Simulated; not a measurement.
InSe: single-point calculation

InSe (R3m, 4 atoms in the cell), computed with DFT, PBEsol, dispersion d3bj, plane waves, PAW, PAW set soft_1, no spin polarisation.

The structure derives from an entry of the Crystallography Open Database.

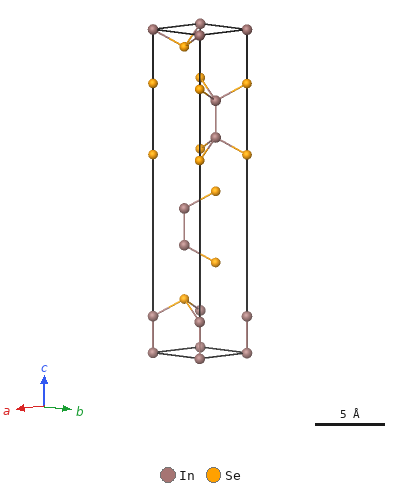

**Figure 1.** The input geometry (ball-and-stick view of the cell 3 times as large as that of the calculation, set on its symmetry axes, seen at an oblique angle).

**Input**
```yaml
crystal:
  lattice:
    - [1.9805105544, 1.1434483017, 8.0606027936]
    - [-1.9805105544, 1.1434483017, 8.0606027936]
    - [0.0, -2.2868966034, 8.0606027936]
  atoms:
    - { symbol: In, position: [0.9992781012, 0.9992781012, 0.9992781012] }
    - { symbol: In, position: [0.112960054, 0.112960054, 0.112960054] }
    - { symbol: Se, position: [0.6126184678, 0.6126184678, 0.6126184678] }
    - { symbol: Se, position: [0.8328433769, 0.8328433769, 0.8328433769] }
kpoints:
  mp_grid: { grid: [4, 4, 4] }
hamiltonian:
  xc: pbesol
  pseudopotentials: { kind: paw, paw: { folder: soft_1 } }
  dispersion: d3bj
scf:
  occupations: { method: gaussian, width: 0.03 }
  lower_state_search: full
output:
  forces: true
  eigenvalues: true
  stress: true
```

Launch command:
```bash
dft run input.yaml --threads 1 --pin off --max-ram 2048MiB --backend cpu --events-out ev --progress --plain --runs-dir out
```

**Log**
```
Warning: [file] the record states the generating functional pbe (its physics header spells it `PBE`), which answers neither for hamiltonian.xc's functional nor for the pbesol family's — results may be inconsistent (PPs are generated against a specific XC)
Warning: [file] the record states the generating functional pbe (its physics header spells it `PBE`), which answers neither for hamiltonian.xc's functional nor for the pbesol family's — results may be inconsistent (PPs are generated against a specific XC)
basis.fft_grid_basis auto: the FFT boxes are laid along the combinations [[1, 0, -1], [0, 1, -1], [0, 0, 1]] of the cell's own vectors, 3.961, 3.961 and 8.379 Å long. The dense box has 27×27×60 points. Along the cell's own vectors, as sized, it would have 60×60×60, 4.94 times as many. Of the 6 symmetry operations that the crystal satisfies within crystal.symmetry.tolerance (time reversal apart; of a slab, those that keep its plane) the dense box along the cell's own vectors carries 6, and the one as laid loses 4 of those. basis.fft_grid_basis: typed keeps the cell's own vectors: state it where this run's energies or levels are differenced outside the engine with another run's, or held beside a run that keeps those vectors.
the run goes by scf.lower_state_search full: where its kind and settings allow, a search for a lower-energy state can add stability tests and further SCF calculations, which can take many times as long as the SCF (see the manual's entry of the key); standard usually adds fewer, off none
Engine: dft, aarch64-unknown-linux-gnu
Pseudopotentials: kind: paw
Pseudopotential: In, paw, valence charge 13, recommended cutoff 420 eV (normal), [file]
Pseudopotential: Se, paw, valence charge 16, recommended cutoff 420 eV (normal), [file]
Functional definition: PBEsol
  exchange = pbesol_x
  correlation = pbesol_c
Crystal: 4 atoms, lattice volume = 109.525 Å³
Basis set: ecut = 420 eV, 2157 PW (Γ), FFT grids on a1−a3, a2−a3, a3, exchange–correlation on 54×54×120 points (8 copies of the dense FFT grid, shifted against one another)
Bands: 35, of which v1, the nominal top of the filled ones, is band 29 counted from 1 (28 counted from 0)
Symmetry: 6 space group operations
Space group: R3m (ITA 160), of the structure as read, at distance tolerance 4.8e-5 Å
k-points: 13 of 64 (time reversal used)
Non-local potential: In, projectors of the file, l = 0: 2, l = 1: 2, l = 2: 2, l = 3: 1
Non-local potential: Se, projectors of the file, l = 0: 2, l = 1: 2, l = 2: 3, l = 3: 1
PAW form: soft (Blöchl's): semilocal exchange-correlation on the pseudo side does not see the compensation charge
PAW frozen core: In, regenerated for the run's functional, and the local potential with it (the file was generated under x = pbe(κ = 0.804, μ = 0.2195149727645171), c = pbe(β = 0.06672455060314922))
PAW frozen core: Se, regenerated for the run's functional, and the local potential with it (the file was generated under x = pbe(κ = 0.804, μ = 0.2195149727645171), c = pbe(β = 0.06672455060314922))
PAW one-centre angular grid: In, 590 points (default); XC on 64 Gauss nodes
PAW one-centre angular grid: Se, 590 points (default); XC on 64 Gauss nodes
Initial density: superposition of atomic densities (chi_scale 0.1, normalization cell, long waves kept (reshape's long-wave potential 0.63 eV rms))
Initial wavefunctions: pseudopotential atomic-orbital guess
Functional: x = pbesol(κ = 0.804, μ = 0.12345679012345678), c = pbesol(β = 0.046)
SCF iter   1: F=—  HF=-21905.195904 eV  |F-HF|=—  |Δ(HF+E_count)|=         —  Δρ=5.18e-2  dr2=1.56e1  ethr=3.10e-3  ⟨swp⟩=6.7  Hψ=1975  notcnv=0
preconditioner: auto → Resta (q_TF=auto, 2.454 Å⁻¹)  ε∞=3.2  [insulator: Δε(μ)=0.105 eV  Ē_g=14.655 eV  σ=0.030 eV  W_gap=0.99  n_scr=30 (ndim 8)  ℏωp=21.9 eV  f_vac=0.012  D(μ)=0.06/eV (n_scr^D=0)  ε∞_Penn≈3.2]
SCF iter   2: F=—  HF=-21902.599893 eV  |F-HF|=—  |Δ(HF+E_count)|=    2.60e0  Δρ=1.96e-2  dr2=4.28e-1  ethr=3.10e-3  ⟨swp⟩=4.5  Hψ=1060  notcnv=0  defer=15
SCF iter   3: F=—  HF=-21902.460098 eV  |F-HF|=—  |Δ(HF+E_count)|=   1.40e-1  Δρ=1.16e-2  dr2=1.13e-1  ethr=7.38e-4  ⟨swp⟩=2.5  Hψ=1003  notcnv=0  defer=16
SCF iter   4: F=—  HF=-21902.426524 eV  |F-HF|=—  |Δ(HF+E_count)|=   3.36e-2  Δρ=1.88e-3  dr2=7.35e-3  ethr=1.95e-4  ⟨swp⟩=2.0  Hψ=857  notcnv=0  defer=16
SCF iter   5: F=—  HF=-21902.422320 eV  |F-HF|=—  |Δ(HF+E_count)|=   4.20e-3  Δρ=8.78e-4  dr2=1.02e-3  ethr=1.27e-5  ⟨swp⟩=2.0  Hψ=878  notcnv=0  defer=16
SCF iter   6: F=—  HF=-21902.422842 eV  |F-HF|=—  |Δ(HF+E_count)|=   5.22e-4  Δρ=2.18e-4  dr2=1.23e-4  ethr=1.76e-6  ⟨swp⟩=2.0  Hψ=790  notcnv=0  defer=16
SCF iter   7: F=—  HF=-21902.422853 eV  |F-HF|=—  |Δ(HF+E_count)|=   1.06e-5  Δρ=7.22e-5  dr2=1.50e-5  ethr=2.12e-7  ⟨swp⟩=2.0  Hψ=816  notcnv=0  defer=16
SCF iter   8: F=—  HF=-21902.422856 eV  |F-HF|=—  |Δ(HF+E_count)|=   2.84e-6  Δρ=2.20e-5  dr2=8.75e-7  ethr=2.59e-8  ⟨swp⟩=2.0  Hψ=821  notcnv=0  defer=16
SCF iter   9: F=—  HF=-21902.422856 eV  |F-HF|=—  |Δ(HF+E_count)|=   2.40e-7  Δρ=1.06e-5  dr2=2.82e-7  ethr=1.72e-10  ⟨swp⟩=12.1  Hψ=2750  notcnv=0
SCF iter  10: F=-21902.422856 eV  HF=-21902.422856 eV  |F-HF|=1.79e-9  |Δ(HF+E_count)|=   8.56e-9  Δρ=2.84e-6  dr2=1.10e-8  ethr=1.72e-10  ⟨swp⟩=4.8  Hψ=1687  notcnv=0
SCF 1 converged in 10 iterations: F = -21902.422856 eV  dr2 = 1.10e-8
  greatest PAW one-centre occupation: 1.000 electrons in one spin orbital (limit 2), on the Se atom at site 3 (counted from 0), in its partial waves of l = 2
Symmetry: 1 space group operations
k-points: 36 of 64 (time reversal used)
Initial density: read from a saved state, or passed on in memory by an earlier SCF of this step, an earlier step, the calling program or the single point that the run made first
iter 1 solved again at ethr=9.31e-8 eV; its pass at ethr=3.10e-3 eV (dr2=5.40e-5 eV) is discarded
SCF iter   1: F=—  HF=-21902.422856 eV  |F-HF|=—  |Δ(HF+E_count)|=         —  Δρ=2.67e-6  dr2=1.00e-8  ethr=9.31e-8  ⟨swp⟩=3.3  Hψ=8752  notcnv=0
eigensolver tolerance schedule: the retry pair's looser diagonalisation over-reported the residual by 5373.05 of it (diagonalisation noise at 0.19 of the residual, at the tolerance the schedule requests for it); recorded, not acted on — ethr = c·dr2/N_el stays at c = 1.0e-1
preconditioner: auto → Resta (q_TF=auto, 2.454 Å⁻¹)  ε∞=3.4  [insulator: Δε(μ)=0.337 eV  Ē_g=14.054 eV  σ=0.030 eV  W_gap=1.00  n_scr=30 (ndim 8)  ℏωp=21.9 eV  f_vac=0.050  D(μ)=0.00/eV (n_scr^D=0)  ε∞_Penn≈3.4]
SCF iter   2: F=-21902.422856 eV  HF=-21902.422856 eV  |F-HF|=3.94e-9  |Δ(HF+E_count)|=   1.90e-9  Δρ=1.47e-6  dr2=3.58e-9  ethr=1.73e-11  ⟨swp⟩=3.6  Hψ=3575  notcnv=0
SCF 2 converged in 2 iterations: F = -21902.422856 eV  dr2 = 3.58e-9
an SCF from the run's close, with 5 of the crystal's symmetry operations given up (36 k-points in place of 13), reached no lower state that the run goes on to. This is no proof of a minimum
SCF converged after 10 iterations
Free energy (F): -21902.422856 eV
Harris-Foulkes:  -21902.422856 eV  (|F-HF|=1.79e-9)
Internal energy: -21902.422856 eV  (E = F + TS)
E sigma→0 (E₀):  -21902.422856 eV
Fermi energy:    8.116348 eV
--- Per-component energies (eV) ---
  E_band       = -882.614150
  E_kinetic    = 660.788461
  E_local      = -7983.517900  (includes V_loc(G=0)·N_el)
  E_nonlocal   = -48.329833
  E_hartree    = 3891.250990
  E_xc         = -452.837440
  E_vxc        = -360.342022  (∫ρ·V_xc dr)
  E_paw        = -12448.976139  (= ΣΔE_a)
  E_vpaw       = -933.718484  (= ΣTr[D̂ρ^β])
  E_aug_tail   = -0.000441  (compensation charges beyond the density's cutoff)
  E_ewald      = -5522.051439
  E_disp       = -1.237825  (pairwise vdW)
  E_core_change = 2.488711  (= ΣΔE_core)
  E_smearing   = -0.000000  (= −TS)
  E_closure    = 0.000000  (closes the sum)
  Σ components = -21902.422856   (vs F -21902.422856, Δ=0.00e0)
--- Forces (eV/Å), atoms counted from 1 ---
  atom   1  In     0.00000000    -0.00000000    -0.01846765
  atom   2  In     0.00000000    -0.00000000     0.01821954
  atom   3  Se     0.00000000    -0.00000000    -0.00734467
  atom   4  Se    -0.00000000     0.00000000     0.00758014
  max |Σ_I F_I| component: 1.26e-5 eV/Å
--- Stress (GPa, compression-positive) ---
        0.429050       0.000000       0.000000
        0.000000       0.429050       0.000000
        0.000000       0.000000      -0.216459
  P = ⅓ Tr σ = 0.2139 GPa (2.139 kbar)
--- Band table (eV; the first three rows and the last of 13) ---
  k-point 0: bands = ["-39.6737", "-39.6737", "-39.6710", "-39.6710", "-39.6599", "-39.6599", "-39.6544", "-39.6539", "-39.6539", "-39.6473", "-6.9851", "-6.7685", "-6.7685", "-6.6692", "-6.6692", "-6.6607", "-6.6607", "-6.4661", "-6.4661", "-6.4616", "-5.9588", "-5.3018", "1.1964", "4.4857", "6.0940", "6.4930", "6.4930", "6.7319", "6.7319", "9.8828", "10.0207", "12.2429", "12.2429", "12.8236", "13.3424"]
  k-point 1: bands = ["-39.6737", "-39.6736", "-39.6710", "-39.6708", "-39.6600", "-39.6599", "-39.6544", "-39.6539", "-39.6539", "-39.6472", "-7.0318", "-6.9209", "-6.8713", "-6.7653", "-6.6792", "-6.6282", "-6.6228", "-6.5245", "-6.4708", "-6.3401", "-5.2923", "-4.7830", "1.6168", "3.2272", "4.1618", "5.8509", "5.9426", "6.1858", "6.7936", "9.7853", "10.0931", "11.7933", "12.1693", "12.5992", "14.2453"]
  k-point 2: bands = ["-39.6737", "-39.6734", "-39.6710", "-39.6707", "-39.6600", "-39.6599", "-39.6544", "-39.6539", "-39.6539", "-39.6471", "-7.1392", "-7.0063", "-6.9196", "-6.7685", "-6.6960", "-6.5868", "-6.5792", "-6.5417", "-6.4734", "-6.2882", "-4.5210", "-4.2552", "1.2292", "2.0921", "4.1539", "5.2293", "5.3778", "5.6928", "6.1769", "8.8505", "9.9645", "11.5383", "11.9035", "12.6689", "14.1140"]
  k-point 12: bands = ["-39.6737", "-39.6737", "-39.6710", "-39.6710", "-39.6599", "-39.6599", "-39.6544", "-39.6539", "-39.6539", "-39.6473", "-6.9852", "-6.7690", "-6.7690", "-6.6690", "-6.6690", "-6.6606", "-6.6606", "-6.4884", "-6.4658", "-6.4658", "-5.7830", "-5.4838", "1.7226", "3.2254", "6.4205", "6.4205", "6.8174", "6.8174", "7.9480", "8.2847", "10.1160", "12.1040", "12.1040", "13.5501", "13.5501"]
```

**Summary**

- outcome: converged
- space group (tolerance 0.01 Å): R3m (160)
- electrons treated: 58
- free energy: −21902.4229 eV
- Fermi energy: 8.116 eV
- gap on the k-point mesh: 0.34 eV
- pressure: 0.21 GPa
- largest force (length of the vector): 0.018 eV/Å
- hardware: 1 thread of Arm Neoverse V2, 24 GiB of memory available, shared host
- wall time: 47 s
- peak memory: 0.41 GiB

**Notes**

Settings chosen away from the usual ones: kpoints.mp_grid.grid set to [4, 4, 4] (from [12, 12, 12]); scf.lower_state_search set to full; basis.ecutwfc removed. These settings are looser than, or depart from, a standard set-up, so the numbers are not reference values for this system. The program warns: the PAW datasets were made with another functional.
